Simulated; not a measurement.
# The substitutional impurity Cs_Al in AlN (P6_3mc) at charge −1

Wanted: the geometry of Cs_Al at charge −1 in AlN (P6_3mc), and the states that it brings. We take a cell of 72 host atoms with 1 Al taken out and 1 Cs put in.

Calculated with an electronic-structure code; plane-wave PAW DFT, r2SCAN; relaxation and single points of a defect supercell at fixed charge in a uniform background.

## 1. The structure

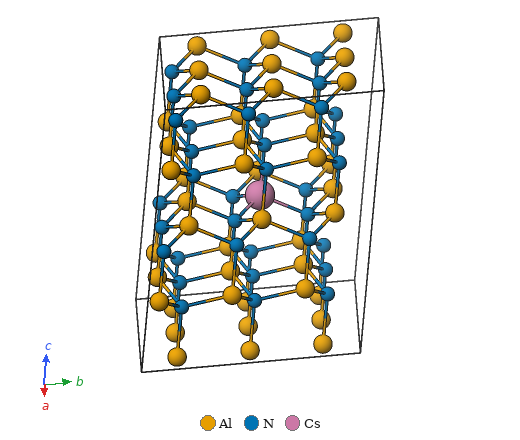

Start, viewed slightly off an axis; aluminium orange, nitrogen blue, caesium pink. Some periodic images of atoms are drawn too.

The cell holds 72 atoms: 35 Al, 36 N and 1 Cs. Cell: a = 9.320 Å, b = 9.320 Å, c = 9.956 Å, α = 90.0°, β = 90.0°, γ = 120.0°. It derives from AlN (space group P6_3mc). Nearest the centre at fractional (0.444, 0.556, 0.500): Cs34 at 0.00 Å, N11 at 1.89 Å, N43 at 1.89 Å, N35 at 1.89 Å, N40 at 1.90 Å, Al9 at 3.07 Å, Al13 at 3.07 Å, Al41 at 3.07 Å. The cell carries charge −1.

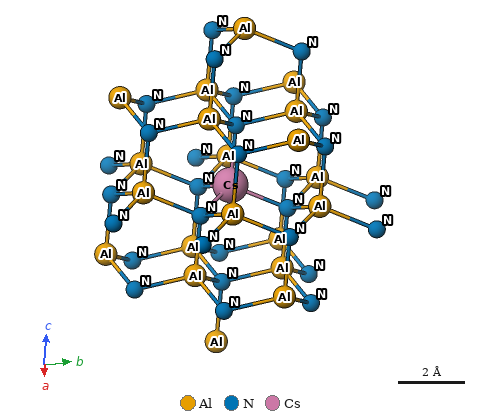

The atoms within 5 Å of the centre.

Coordinates:

```xyz
72
Lattice="9.3196 0.0000 0.0000 -4.6598 8.0710 0.0000 0.0000 0.0000 9.9565" Properties=species:S:1:pos:R:3 pbc="T T T"
Al    1.5533    0.8968    2.4852
Al    0.0000    1.7936    4.9743
N     1.5533    0.8968    4.3848
N     0.0000    1.7936    1.8957
Al    1.5533    0.8968    7.4634
Al    0.0000    1.7936    9.9525
N     1.5533    0.8968    9.3631
N     0.0000    1.7936    6.8739
Al    0.0000    3.5871    2.4852
Al   -1.5533    4.4839    4.9743
N     0.0000    3.5871    4.3848
N    -1.5533    4.4839    1.8957
Al    0.0000    3.5871    7.4634
Al   -1.5533    4.4839    9.9525
N     0.0000    3.5871    9.3631
N    -1.5533    4.4839    6.8739
Al   -1.5533    6.2774    2.4852
Al   -3.1065    7.1742    4.9743
N    -1.5533    6.2774    4.3848
N    -3.1065    7.1742    1.8957
Al   -1.5533    6.2774    7.4634
Al   -3.1065    7.1742    9.9525
N    -1.5533    6.2774    9.3631
N    -3.1065    7.1742    6.8739
Al    4.6598    0.8968    2.4852
Al    3.1065    1.7936    4.9743
N     4.6598    0.8968    4.3848
N     3.1065    1.7936    1.8957
Al    4.6598    0.8968    7.4634
Al    3.1065    1.7936    9.9525
N     4.6598    0.8968    9.3631
N     3.1065    1.7936    6.8739
Al    3.1065    3.5871    2.4852
Cs    1.5533    4.4839    4.9743
N     3.1065    3.5871    4.3848
N     1.5533    4.4839    1.8957
Al    3.1065    3.5871    7.4634
Al    1.5533    4.4839    9.9525
N     3.1065    3.5871    9.3631
N     1.5533    4.4839    6.8739
Al    1.5533    6.2774    2.4852
Al    0.0000    7.1742    4.9743
N     1.5533    6.2774    4.3848
N     0.0000    7.1742    1.8957
Al    1.5533    6.2774    7.4634
Al    0.0000    7.1742    9.9525
N     1.5533    6.2774    9.3631
N     0.0000    7.1742    6.8739
Al    7.7663    0.8968    2.4852
Al    6.2130    1.7936    4.9743
N     7.7663    0.8968    4.3848
N     6.2130    1.7936    1.8957
Al    7.7663    0.8968    7.4634
Al    6.2130    1.7936    9.9525
N     7.7663    0.8968    9.3631
N     6.2130    1.7936    6.8739
Al    6.2130    3.5871    2.4852
Al    4.6598    4.4839    4.9743
N     6.2130    3.5871    4.3848
N     4.6598    4.4839    1.8957
Al    6.2130    3.5871    7.4634
Al    4.6598    4.4839    9.9525
N     6.2130    3.5871    9.3631
N     4.6598    4.4839    6.8739
Al    4.6598    6.2774    2.4852
Al    3.1065    7.1742    4.9743
N     4.6598    6.2774    4.3848
N     3.1065    7.1742    1.8957
Al    4.6598    6.2774    7.4634
Al    3.1065    7.1742    9.9525
N     4.6598    6.2774    9.3631
N     3.1065    7.1742    6.8739
```

Screening for the image-charge correction: ε∞ = (4.49, 4.49, 4.72), ε0 = (8.15, 8.15, 9.65), computed on the host (DFPT, PBEsol, on the r2SCAN cell), and a cell off the functional's own equilibrium shifts the ionic part.

The cell's shortest repeat is 9.3 Å.

The total moment is held at 1 μB.

## 2. Relaxing the atoms, r2SCAN

Random displacements of about 0.05 Å break the site symmetry at the start, so that the relaxation can reach a distorted minimum if there is one. Forces are taken at one point at (¼, ¼, ¼). The cell holds 1 electron more than the neutral one, with a uniform background that keeps it neutral on the whole. The electron count is odd, so at least one spin is unpaired; this run locks the moment at 1 μB.

File qm1_M1.relax/input.yaml:

```yaml
crystal:
  lattice:
    - [3.10652185, 3.0e-08, 0.0]
    - [-1.55326095, 2.69032682, 0.0]
    - [0.0, 0.0, 4.97823886]
  atoms:
    - { symbol: Al, position: [0.66666667, 0.33333333, 0.49920333] }
    - { symbol: Al, position: [0.33333333, 0.66666667, 0.99920333] }
    - { symbol: "N", position: [0.66666667, 0.33333333, 0.88079667] }
    - { symbol: "N", position: [0.33333333, 0.66666667, 0.38079667] }
  supercell: [3, 3, 2]
  defects: [{ substitution: { at: 33, symbol: Cs } }]
total_charge: -1
basis:
  ecutwfc: 500
  xc_grid: 2
hamiltonian:
  xc: r2scan
  pseudopotentials: { kind: paw, paw: { folder: soft_1 } }
kpoints:
  mp_grid: { grid: [1, 1, 1], shift: [0.25, 0.25, 0.25] }
magnetization:
  spin_polarized: true
  initial_magnetization: 1
  spin_locking: { lock_magnetization: hard }
scf:
  occupations: { method: fixed }
  max_iter: 80
output:
  forces: true
  charged_corrections: { epsilon: [4.49, 4.49, 4.72], static_epsilon: [8.15, 8.15, 9.65] }
relax:
  f_tol: 0.02
  max_steps: 80
  random_displacement: { amplitude: 0.05, seed: 8890 }
checkpoint:
  write: "../qm1_M1.relax.run"
  compress: false
  write_wavefunctions: true
  write_every: 100000
```

Started as:

```console
$ dft run input.yaml --threads 4 --pin off --max-ram 15073MiB --backend cpu --events-out ev --progress --plain --runs-dir out
```

Numbers of over 12 decimals in the logs are rounded to 6 here.

The log of the run:

```text
[... repeated set-up lines and file paths are left out, and long positions are rounded to six places ...]
Warning: This run holds its total moment fixed (magnetization.spin_locking.lock_magnetization: hard) and mixes its density by anderson or broyden (scf.mixing.algorithm, typed or taken by auto). [...]
Engine: dft, aarch64-unknown-linux-gnu
Pseudopotentials: kind: paw
Pseudopotential: Al, paw, valence charge 3, recommended cutoff 500 eV (meta_gga), soft_1/Al.paw
Pseudopotential: N, paw, valence charge 5, recommended cutoff 500 eV (meta_gga), soft_1/N.paw
Pseudopotential: Cs, paw, valence charge 9, recommended cutoff 500 eV (meta_gga), soft_1/Cs.paw
Functional definition: r2SCAN
  parameter k0 = 0.174
  parameter k1 = 0.065
  parameter a1 = 4.9479
  exchange = r2scan_x(k0 = k0, k1 = k1, a1 = a1)
  correlation = r2scan_c
Crystal: 72 atoms, lattice volume = 748.907 Å³
Basis set: ecut = 500 eV, 18913 PW (Γ), exchange–correlation on 144×144×150 points (8 copies of the dense FFT grid, shifted against one another)
Bands: 220, of which v1, the nominal top of the filled ones, is band 148 counted from 1 (147 counted from 0)
Symmetry: 1 space group operations
k-points: 1
Non-local potential: Al, projectors of the file, l = 0: 2, l = 1: 2, l = 2: 1
Non-local potential: N, projectors of the file, l = 0: 2, l = 1: 2, l = 2: 1
Non-local potential: Cs, projectors of the file, l = 0: 3, l = 1: 2, l = 2: 2, l = 3: 2
PAW form: soft (Blöchl's): semilocal exchange-correlation on the pseudo side does not see the compensation charge
PAW frozen core: Al, regenerated for the run's functional (the file was generated under x = pbe(κ = 0.804, μ = 0.219515), c = pbe(β = 0.066725))
PAW frozen core: N, regenerated for the run's functional (the file was generated under x = pbe(κ = 0.804, μ = 0.219515), c = pbe(β = 0.066725))
PAW frozen core: Cs, regenerated for the run's functional (the file was generated under x = pbe(κ = 0.804, μ = 0.219515), c = pbe(β = 0.066725))
PAW one-centre angular grid: Al, 302 points (default); XC on 160 Gauss nodes
PAW one-centre angular grid: N, 302 points (default); XC on 160 Gauss nodes
PAW one-centre angular grid: Cs, 302 points (default); XC on 160 Gauss nodes
Initial density: superposition of atomic densities (chi_scale 0.1, normalization cell, long waves kept (reshape's long-wave potential 0.16 eV rms))
Starting moments: Σ|m| = 1 μB on 72 of 72 sites
Initial wavefunctions: pseudopotential atomic-orbital guess
Functional: x = r2scan, c = r2scan; τ floored in thin density (d = 2e-4 eV/Å³)
SCF iter   1: F=—  HF=-38574.116497 eV  |F-HF|=—  |Δ(HF+E_count)|=         —  Δρ=6.72e-2 (↑6.72e-2 ↓6.61e-2)  dr2=1.75e2  dr2_τ=4.98e0  dr2_m=1.74e-1  M=1.000 μB ∫|m|=1.022 μB  β_m=1.20  ethr=3.10e-3  ⟨swp⟩=5.0  Hψ=1505  notcnv=0  defer=140
preconditioner: auto → Resta (q_TF=auto, 2.336 Å⁻¹)  ε∞=3.4  [insulator: Δε(μ)=0.384 eV  Ē_g=15.142 eV  n_scr=162 (ndim 8)  ℏωp=23.2 eV  f_vac=0.000  ε∞_Penn≈3.4]
spin=Collinear: Resta preconditioning applied to the charge; magnetization (m = ρ↑ − ρ↓) channel mixes plain (no charge-response kernel on spin).
SCF iter   2: F=—  HF=-38540.527556 eV  |F-HF|=—  |Δ(HF+E_count)|=    3.36e1  Δρ=3.48e-2 (↑3.48e-2 ↓3.48e-2)  dr2=5.00e1  dr2_τ=3.64e-1  dr2_m=4.06e-3  M=1.000 μB ∫|m|=1.149 μB  β_m=1.20  ethr=3.10e-3  ⟨swp⟩=3.0  Hψ=769  notcnv=0  defer=140  κ⁻¹=1.0e0(r=1)
SCF iter   3: F=—  HF=-38535.000114 eV  |F-HF|=—  |Δ(HF+E_count)|=    5.53e0  Δρ=1.76e-2 (↑1.76e-2 ↓1.75e-2)  dr2=5.76e0  dr2_τ=6.18e-2  dr2_m=2.74e-3  M=1.000 μB ∫|m|=1.197 μB  β_m=1.20  ethr=3.10e-3  ⟨swp⟩=3.0  Hψ=771  notcnv=0  defer=137  κ⁻¹=6.7e-2(r=2)
SCF iter   4: F=—  HF=-38535.548989 eV  |F-HF|=—  |Δ(HF+E_count)|=   5.49e-1  Δρ=1.18e-2 (↑1.18e-2 ↓1.18e-2)  dr2=2.20e0  dr2_τ=3.00e-2  dr2_m=2.87e-4  M=1.000 μB ∫|m|=1.188 μB  β_m=1.20  ethr=1.95e-3  ⟨swp⟩=2.0  Hψ=461  notcnv=0  defer=140  κ⁻¹=6.4e-3(r=3)
SCF iter   5: F=—  HF=-38535.706391 eV  |F-HF|=—  |Δ(HF+E_count)|=   1.57e-1  Δρ=1.97e-3 (↑1.97e-3 ↓1.77e-3)  dr2=7.45e-2  dr2_τ=1.15e-3  dr2_m=1.03e-3  M=1.000 μB ∫|m|=1.170 μB  β_m=1.20  ethr=7.46e-4  ⟨swp⟩=3.0  Hψ=576  notcnv=0  defer=138  κ⁻¹=2.1e-4(r=4)
SCF iter   6: F=—  HF=-38535.708254 eV  |F-HF|=—  |Δ(HF+E_count)|=   1.86e-3  Δρ=8.37e-4 (↑8.19e-4 ↓8.37e-4)  dr2=1.36e-2  dr2_τ=2.94e-4  dr2_m=2.24e-4  M=1.000 μB ∫|m|=1.178 μB  β_m=1.20  ethr=2.52e-5  ⟨swp⟩=2.5  Hψ=608  notcnv=0  defer=141  κ⁻¹=1.4e-4(r=5)
SCF iter   7: F=—  HF=-38535.711000 eV  |F-HF|=—  |Δ(HF+E_count)|=   2.75e-3  Δρ=5.14e-4 (↑5.04e-4 ↓5.14e-4)  dr2=4.55e-3  dr2_τ=6.54e-5  dr2_m=1.79e-5  M=1.000 μB ∫|m|=1.177 μB  β_m=1.20  ethr=4.61e-6  ⟨swp⟩=2.0  Hψ=535  notcnv=0  defer=141  κ⁻¹=2.0e-5(r=6)
SCF iter   8: F=—  HF=-38535.711165 eV  |F-HF|=—  |Δ(HF+E_count)|=   1.66e-4  Δρ=2.30e-4 (↑2.30e-4 ↓2.20e-4)  dr2=8.52e-4  dr2_τ=1.28e-5  dr2_m=1.41e-5  M=1.000 μB ∫|m|=1.175 μB  β_m=1.20  ethr=1.54e-6  ⟨swp⟩=2.5  Hψ=739  notcnv=0  defer=141  κ⁻¹=7.1e-6(r=7)
SCF iter   9: F=—  HF=-38535.711431 eV  |F-HF|=—  |Δ(HF+E_count)|=   2.65e-4  Δρ=8.53e-5 (↑8.44e-5 ↓8.53e-5)  dr2=1.88e-4  dr2_τ=1.60e-6  dr2_m=7.18e-7  M=1.000 μB ∫|m|=1.174 μB  β_m=1.20  ethr=2.89e-7  ⟨swp⟩=3.0  Hψ=603  notcnv=0  defer=141  κ⁻¹=9.1e-7(r=8)
SCF iter  10: F=—  HF=-38535.711475 eV  |F-HF|=—  |Δ(HF+E_count)|=   4.37e-5  Δρ=2.77e-5 (↑2.77e-5 ↓2.69e-5)  dr2=1.65e-5  dr2_τ=2.52e-7  dr2_m=2.51e-7  M=1.000 μB ∫|m|=1.174 μB  β_m=1.20  ethr=6.36e-8  ⟨swp⟩=2.0  Hψ=603  notcnv=0  defer=141  κ⁻¹=1.9e-7(r=8)
SCF iter  11: F=-38535.711470 eV  HF=-38535.711472 eV  |F-HF|=1.71e-6  |Δ(HF+E_count)|=   2.57e-6  Δρ=1.56e-5 (↑1.52e-5 ↓1.56e-5)  dr2=4.34e-6  dr2_τ=9.98e-8  dr2_m=4.17e-8  M=1.000 μB ∫|m|=1.175 μB  ethr=3.39e-9  ⟨swp⟩=3.0  Hψ=1038  notcnv=0
SCF 1 converged in 11 iterations: F = -38535.711470 eV  dr2 = 4.34e-6
  greatest PAW one-centre occupation: 0.948 electrons in one spin orbital (limit 2), on the Cs atom at site 33 (counted from 0), in its partial waves of l = 0
relax step   1: F+E_penalty+E_count = -38535.71147036 eV  Δ(F+E_penalty+E_count) = +0.000e0 eV  max|allowed force component| = 1.325e1 eV/Å  Δτ_max = 0.0000 Å  (11 SCF iters, dr2 threshold 1.00e-5 eV, accepted)
[... the SCF cycles and remarks between the steps are left out from here to the last step ...]
relax step   2: F+E_penalty+E_count = -38544.21737318 eV  Δ(F+E_penalty+E_count) = -8.506e0 eV  max|allowed force component| = 7.432e0 eV/Å  Δτ_max = 0.1948 Å  (8 SCF iters, dr2 threshold 1.00e-4 eV, accepted)
[...]
SCF iter   2: F=—  HF=-38550.800455 eV  |F-HF|=—  |Δ(HF+E_count)|=   5.02e-5  Δρ=4.91e-5 (↑4.80e-5 ↓4.91e-5)  dr2=6.64e-5  dr2_τ=2.67e-7  dr2_m=2.56e-7  M=1.000 μB ∫|m|=1.155 μB  β_m=1.20  ethr=4.30e-8  ⟨swp⟩=2.0  Hψ=752  notcnv=0  defer=132  κ⁻¹=1.0e0(r=1)
SCF iter   3: F=—  HF=-38550.799922 eV  |F-HF|=—  |Δ(HF+E_count)|=   5.32e-4  Δρ=2.92e-5 (↑2.89e-5 ↓2.92e-5)  dr2=2.25e-5  dr2_τ=1.13e-7  dr2_m=4.75e-8  M=1.000 μB ∫|m|=1.155 μB  β_m=1.20  ethr=2.25e-8  ⟨swp⟩=2.0  Hψ=533  notcnv=0  defer=132  κ⁻¹=1.0e-1(r=2)
SCF iter   4: F=—  HF=-38550.799921 eV  |F-HF|=—  |Δ(HF+E_count)|=   9.11e-7  Δρ=9.56e-6 (↑9.56e-6 ↓8.93e-6)  dr2=1.77e-6  dr2_τ=1.77e-8  dr2_m=2.94e-8  M=1.000 μB ∫|m|=1.155 μB  β_m=1.20  ethr=7.62e-9  ⟨swp⟩=2.0  Hψ=569  notcnv=0  defer=132  κ⁻¹=6.5e-3(r=3)
SCF iter   5: F=—  HF=-38550.799922 eV  |F-HF|=—  |Δ(HF+E_count)|=   3.51e-7  Δρ=4.83e-6 (↑4.83e-6 ↓4.73e-6)  dr2=4.70e-7  dr2_τ=4.36e-9  dr2_m=6.91e-9  M=1.000 μB ∫|m|=1.155 μB  β_m=1.20  ethr=6.01e-10  ⟨swp⟩=2.0  Hψ=534  notcnv=0  defer=132  κ⁻¹=2.6e-3(r=4)
SCF iter   6: F=—  HF=-38550.799922 eV  |F-HF|=—  |Δ(HF+E_count)|=   1.14e-7  Δρ=2.21e-6 (↑2.11e-6 ↓2.21e-6)  dr2=8.91e-8  dr2_τ=1.07e-9  dr2_m=2.15e-9  M=1.000 μB ∫|m|=1.155 μB  β_m=1.20  ethr=3.39e-11  ⟨swp⟩=2.0  Hψ=1059  notcnv=0  κ⁻¹=3.9e-4(r=5)
SCF iter   7: F=-38550.799922 eV  HF=-38550.799922 eV  |F-HF|=5.04e-9  |Δ(HF+E_count)|=   3.78e-8  Δρ=7.15e-7 (↑7.15e-7 ↓7.14e-7)  dr2=9.27e-9  dr2_τ=1.26e-10  dr2_m=1.48e-10  M=1.000 μB ∫|m|=1.155 μB  ethr=3.02e-11  ⟨swp⟩=3.0  Hψ=1038  notcnv=0
SCF 12 converged in 7 iterations: F = -38550.799922 eV  dr2 = 9.27e-9
relax step  12: F+E_penalty+E_count = -38550.79992170 eV  Δ(F+E_penalty+E_count) = -1.261e-4 eV  max|allowed force component| = 1.075e-2 eV/Å  Δτ_max = 0.0026 Å  (7 SCF iters, accepted)
NSCF: frozen V_eff on 1 k-points
the band table was solved once a step of the walk had ended and its energy, with any forces and stress, was formed, with the checks that follow a solve (2347 applications of the Hamiltonian). They found nothing against the state; [...]
iter 1 solved again at ethr=3.13e-12 eV; its pass at ethr=3.10e-3 eV (dr2=9.24e-9 eV) is discarded
SCF iter   1: F=—  HF=-38550.799922 eV  |F-HF|=—  |Δ(HF+E_count)|=         —  Δρ=7.15e-7 (↑7.15e-7 ↓7.14e-7)  dr2=9.27e-9  dr2_τ=1.25e-10  dr2_m=1.47e-10  M=1.000 μB ∫|m|=1.155 μB  β_m=1.20  ethr=3.13e-12  ⟨swp⟩=1.0  Hψ=1220  notcnv=0
SCF iter   2: F=-38550.799922 eV  HF=-38550.799922 eV  |F-HF|=3.60e-9  |Δ(HF+E_count)|=   3.09e-9  Δρ=5.14e-7 (↑5.12e-7 ↓5.14e-7)  dr2=4.69e-9  dr2_τ=5.78e-11  dr2_m=8.55e-12  M=1.000 μB ∫|m|=1.155 μB  ethr=3.13e-12  ⟨swp⟩=2.0  Hψ=743  notcnv=0
SCF 13 converged in 2 iterations: F = -38550.799922 eV  dr2 = 4.69e-9
NSCF: frozen V_eff on 1 k-points
the band table was solved once a step of the walk had ended and its energy, with any forces and stress, was formed, with the checks that follow a solve (1580 applications of the Hamiltonian). They found nothing against the state; [...]
SCF converged after 2 iterations
Stability not checked: this state was not tested for a lower state beside it, because the mixer in use, unlike msr1, does not test its closes by its own steps (another_mixer; see scf.mixing.algorithm and scf.lower_state_search)
Magnetization: 1.0000 μB (148.0000 up, 147.0000 down)
Absolute magnetization: 1.1554 μB (∫|ρ↑−ρ↓|, with the PAW one-centre terms)
Spin contamination: 0.0064 ħ² per cell (⟨S²⟩ above its minimum at these occupations)
Per-site moments (μB) at R_I (Å): [(2.6280023392745578e-5, 0.768583), (-3.9522965151859684e-5, 0.745450), (0.00063501, 0.774968), [... 69 left out ...]
Free energy (F): -38550.799922 eV
Harris-Foulkes:  -38550.799922 eV  (|F-HF|=3.60e-9)
Internal energy: -38550.799922 eV  (E = F + TS)
E sigma→0 (E₀):  -38550.799922 eV
Fermi energy:    8.798326 (↑ 8.729424, ↓ 8.798326) eV
--- Per-component energies (eV) ---
  E_band       = 490.769076
  E_kinetic    = 5850.414632
  E_local      = -7598.758436  (includes V_loc(G=0)·N_el)
  E_nonlocal   = 1593.275641
  E_hartree    = 2848.925551
  E_xc         = -3621.465364
  E_vxc        = -4392.261619  (∫ρ·V_xc dr)
  E_paw        = -26395.623801  (= ΣΔE_a)
  E_vpaw       = -892.468649  (= ΣTr[D̂ρ^β])
  E_aug_tail   = 0.000317  (compensation charges beyond the density's cutoff)
  E_vtau       = 232.715991  (kinetic-family band-sum trace: ∫τ·v_τ [+ j·A + Jᵃ·Aᵃ] dr)
  E_ewald      = -11224.450225
  E_core_change = -3.118236  (= ΣΔE_core)
  E_smearing   = -0.000000  (= −TS)
  E_closure    = 0.000000  (closes the sum)
  E_deformation_potential = -17.741588  (in the stress; not in F)
  Σ components = -38550.799922   (vs F -38550.799922, Δ=0.00e0)
--- Forces (eV/Å), atoms counted from 1 ---
  atom   1  Al    -0.00114968     0.00204640     0.00132846
  atom   2  Al     0.00199270     0.00019232    -0.00065209
  [... 6 atoms left out ...]
  atom   9  Al     0.00309435     0.00107348    -0.00056792
  [... 1 atom left out ...]
  atom  11  N     -0.00513566    -0.00100099     0.00018251
  [... 1 atom left out ...]
  atom  13  Al     0.00174230     0.00038317    -0.00000353
  [... 20 atoms left out ...]
  atom  34  Cs     0.00469016    -0.00379854    -0.01026430
  atom  35  N      0.00353994    -0.00113539     0.00321791
  [... 1 atom left out ...]
  atom  37  Al    -0.00057571     0.00049483    -0.00269970
  [... 2 atoms left out ...]
  atom  40  N     -0.00094875    -0.00081001     0.01109349
  atom  41  Al     0.00007747    -0.00301874    -0.00772237
  [... 1 atom left out ...]
  atom  43  N     -0.00131190    -0.00173511     0.00683133
  [... 1 atom left out ...]
  atom  45  Al     0.00024586    -0.00201077     0.00006460
  [... 27 atoms left out ...]
  max |Σ_I F_I| component: 3.49e-2 eV/Å
--- Charged-cell corrections in eV (Makov–Payne, q = -1.000 e, ε = [8.150, 8.150, 9.650]) ---
  F (periodic)     = -38550.799922  (uncorrected; the corrections below are reported, never added to it)
  E_corr1          = +0.262777  (monopole, q²α_M/2ε̄L, of the cell on which ε is isotropic)
  F Makov-Payne    = -38550.537144  (F + E_corr1; no measured alignment; for a localised charge, not one spread in a band: unchecked)
  no potential alignment in this run, which stands beside a crystal: run the host's input off dft write-host-input, and read the two finished runs by dft place-levels (neither reads a slab, a wire or a sheet, whose cell leaves a vacuum)
--- Band table (eV) ---
  k-point 0 ↑: bands = ["-12.9071", "-8.5433", "-8.3504", "-8.2024", [... 212 left out ...] "18.3281", "18.4092", "18.5569", "18.6509"]
  k-point 0 ↓: bands = ["-12.7763", "-8.5192", "-8.2691", "-8.1744", [... 212 left out ...] "18.3378", "18.4275", "18.5687", "18.7011"]
--- Relaxed structure (12 steps of the walk, 11 accepted, 0 SCFs on fresh bases) ---
  F+E_penalty+E_count = -38550.79992170 eV   max|allowed force component| = 1.075e-2 eV/Å
  atoms:
    - { symbol: Al, position: [0.222217, 0.110846, 0.249016] }
    - { symbol: Al, position: [0.107130, 0.223733, 0.496371] }
    [... 6 atoms left out ...]
    - { symbol: Al, position: [0.218284, 0.443087, 0.240358] }
    [... 1 atom left out ...]
    - { symbol: N, position: [0.176082, 0.423244, 0.419190] }
    [... 1 atom left out ...]
    - { symbol: Al, position: [0.215648, 0.441904, 0.765279] }
    [... 20 atoms left out ...]
    - { symbol: Cs, position: [0.457867, 0.542883, 0.517545] }
    - { symbol: N, position: [0.588115, 0.412180, 0.412905] }
    [... 1 atom left out ...]
    - { symbol: Al, position: [0.558758, 0.441582, 0.767244] }
    [... 2 atoms left out ...]
    - { symbol: N, position: [0.444165, 0.556220, 0.770950] }
    - { symbol: Al, position: [0.557322, 0.782168, 0.240295] }
    [... 1 atom left out ...]
    - { symbol: N, position: [0.577348, 0.824664, 0.419028] }
    [... 1 atom left out ...]
    - { symbol: Al, position: [0.558444, 0.784736, 0.765277] }
    [... 27 atoms left out ...]
```

It took 6 min on 4 threads of Arm Neoverse V1, shared host; peak memory 2.7 GiB; 24 min of CPU time.

[end of part 1 of 2]

[Logs are printed without paths, hosts, clocks, repeated set-up lines and the standing remarks that a program may print on its own settings, such as how far it seeks lower states.]

[Hosts, paths, dates, database ids (printed as entryN), source tags and the programs' standing remarks are cut or masked in the printed files.]

[A defect's name tells the site on which it was built; relaxed atoms can leave that site.]

[For some hosts the program warned that the k-mesh of the response run may be too coarse for force constants and the static dielectric constant; such warnings are not shown here.]
